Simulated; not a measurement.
# Al₂O₃: energy over the lattice constants a and c, part 3 of 3

How does the energy of Al₂O₃ (P-6m2, No. 187; 5 atoms in the cell) change over two coordinates at once? A grid of runs gives the map.

DFT LDA+D3(BJ), scalar-relativistic, plane waves, PAW.

## Step 14: Point (2.885 Å, 7.096 Å)

Contents of input.yaml:

```yaml
crystal:
  lattice:
    - [2.8852, 0.0, 0.0]
    - [-1.4426, 2.498656495, 0.0]
    - [0.0, 0.0, 7.0956]
  atoms:
    - { symbol: Al, position: [0.0, 0.0, 0.1965910739] }
    - { symbol: Al, position: [0.0, 0.0, 0.8034089261] }
    - { symbol: O, position: [0.3333333333, 0.6666666667, 0.2931479054] }
    - { symbol: O, position: [0.6666666667, 0.3333333333, 0.0] }
    - { symbol: O, position: [0.3333333333, 0.6666666667, 0.7068520946] }
basis:
  ecutwfc: 520.0
kpoints:
  mp_grid: { grid: [9, 9, 4] }
hamiltonian:
  xc: lda
  dispersion: d3bj
scf:
  occupations: { method: gaussian, width: 0.05 }
output:
  forces: true
  stress: true
  eigenvalues: true
```

Run with:

```console
dft run input.yaml --threads 1 --pin off --max-ram 2048MiB --backend cpu --events-out ev --progress --plain --runs-dir out
```

Output, shortened:

```text
Warning: the engine holds no damping parameters fitted to this dispersion correction and functional, so the run takes those fitted to pbe (hamiltonian.dispersion, under Limitations)
Warning: RAYON_NUM_THREADS=1 ignored (pool sized by the plan → 1); use --threads N
[...]
Pseudopotentials: kind: paw
Pseudopotential: Al, paw, valence charge 3, recommended cutoff 420 eV (normal), Al.paw
Pseudopotential: O, paw, valence charge 6, recommended cutoff 420 eV (normal), O.paw
Functional definition: SPW92
[...]
Crystal: 5 atoms, lattice volume = 51.153 Å³
[...]
  atom   3  O      0.00000000     0.00000000    -0.76329625
  atom   4  O      0.00000000    -0.00000000     0.00000000
  atom   5  O      0.00000000     0.00000000     0.76329625
[...]
--- Stress (GPa, compression-positive) ---
      -14.432555       0.000000       0.000000
        0.000000     -14.432555       0.000000
        0.000000       0.000000      -8.682369
  P = ⅓ Tr σ = -12.5158 GPa (-125.158 kbar)
--- Band table (eV; the first three rows and the last of 36) ---
  k-point 0: bands = ["-13.6758", "-12.4970", "-11.4266", "-0.0786", "2.2096", "3.3231", "3.3231", "3.6263", "3.6263", "4.2258", "4.2258", "5.0505", "9.3337", "12.2786", "13.1696", "16.9683"]
[...]
```

Run time: 4.3 s. Hardware: 1 thread of Intel Xeon Platinum 8259CL at 2.50GHz (Skylake/Cascade Lake), shared host; peak memory 0.39 GiB.

That is 27 meV/atom from the zero.

## Step 15: The map

81 points were computed. Energies in meV/atom, from the relaxed crystal:

| lattice constant c (Å) ↓, lattice constant a (and b) (Å) → | 2.737 | 2.758 | 2.779 | 2.800 | 2.822 | 2.843 | 2.864 | 2.885 | 2.906 |
| --- | --- | --- | --- | --- | --- | --- | --- | --- | --- |
| 7.564 | 93 | 80 | 72 | 69 | 70 | 76 | 85 | 99 | 116 |
| 7.408 | 67 | 53 | 44 | 40 | 41 | 46 | 55 | 68 | 84 |
| 7.252 | 49 | 34 | 24 | 19 | 19 | 23 | 31 | 44 | 60 |
| 7.096 | 39 | 23 | 12 | 6 | 5 | 8 | 16 | 27 | 43 |
| 6.939 | 39 | 22 | 9 | 2 | 0 | 2 | 9 | 20 | 34 |
| 6.783 | 50 | 31 | 17 | 9 | 5 | 6 | 12 | 21 | 35 |
| 6.627 | 73 | 52 | 37 | 26 | 21 | 21 | 25 | 33 | 46 |
| 6.471 | 109 | 86 | 69 | 57 | 50 | 48 | 50 | 57 | 68 |
| 6.315 | 160 | 134 | 114 | 100 | 91 | 88 | 88 | 93 | 103 |

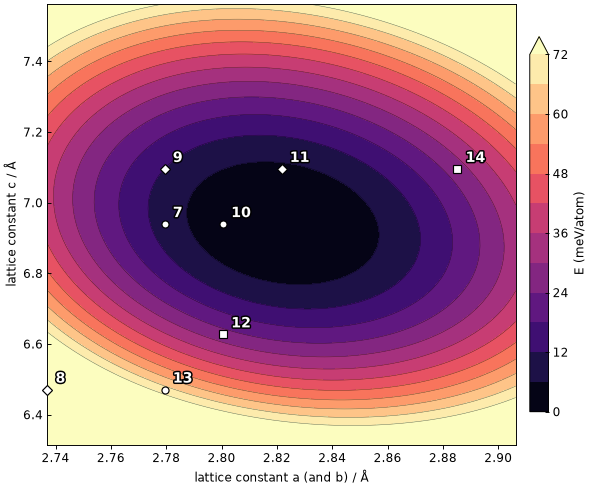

The map; numbers mark the steps of this session that print a point's run. The picture shows filled contours, one colour for all values above the top of the scale. Between grid points the surface is interpolated.

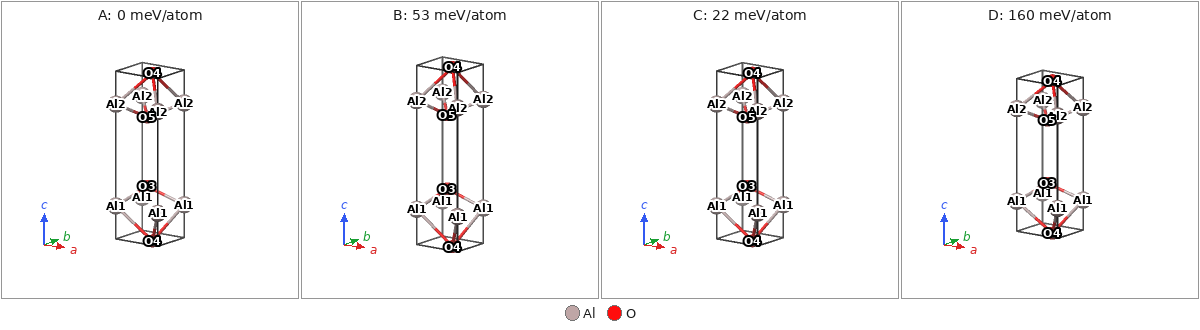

Structures on the grid, at one scale: A at (2.822 Å, 6.939 Å); B at (2.758 Å, 7.408 Å); C at (2.758 Å, 6.939 Å); D at (2.737 Å, 6.315 Å).

The pressure (GPa) at each point:

```tsv
lattice constant c (Å) ↓, lattice constant a (and b) (Å) →	2.737	2.758	2.779	2.800	2.822	2.843	2.864	2.885	2.906
7.564	3.1	−0.7	−4.2	−7.5	−10.6	−13.4	−16.0	−18.4	−20.6
7.408	6.0	2.0	−1.7	−5.2	−8.4	−11.4	−14.1	−16.7	−19.0
7.252	9.3	5.1	1.1	−2.5	−5.9	−9.1	−12.0	−14.7	−17.2
7.096	13.0	8.5	4.3	0.5	−3.2	−6.5	−9.6	−12.5	−15.2
6.939	17.2	12.4	8.0	3.8	0.0	−3.6	−6.9	−10.0	−12.8
6.783	21.8	16.7	12.0	7.7	3.6	−0.2	−3.8	−7.0	−10.1
6.627	27.0	21.6	16.6	12.0	7.6	3.6	−0.2	−3.7	−6.9
6.471	32.8	27.1	21.8	16.8	12.2	7.9	3.9	0.1	−3.4
6.315	39.4	33.3	27.6	22.3	17.4	12.8	8.5	4.5	0.8
```

## Step 16: Summary of results

The summary covers parts 1 to 3. Changes of volume or cell count from the first structure of part 1.

```
              quantity                                                                               value
          relaxed cell          a = 2.822 Å, b = 2.822 Å, c = 6.939 Å, α = 90.00°, β = 90.00°, γ = 120.00°
  space group (0.01 Å)                                                                     P-6m2 (No. 187)
                volume                                                                        9.57 Å³/atom
          lowest point                                                      (2.822 Å, 6.939 Å), 0 meV/atom
highest computed point                                   (2.737 Å, 6.315 Å), 160 meV/atom above the lowest
        pressure (GPa)  −20.6 at (2.906 Å, 7.564 Å) to 39.4 at (2.737 Å, 6.315 Å); 0.0 at the lowest point
   time for all points                                                    5.6 min on 1 thread, shared host
```

The volume changed by -29 %, so the start was far from this level's equilibrium or the structure changed its character. The shape changed too: the edges of the input's cell moved by -2.2, -2.2, -25.7 %. The lowest computed point is at (2.822 Å, 6.939 Å), which is the relaxed crystal itself. The grid shows no other well, apart from its symmetry copies. The highest computed point, (2.737 Å, 6.315 Å), lies 160 meV/atom above the lowest. Round the minimum the valley is somewhat tilted: raising lattice constant a (and b) shifts the best value of lattice constant c downwards (coupling k₁₂/√(k₁₁k₂₂) about 0.2). With the other coordinates free, the energies away from the reference would be the same or lower.
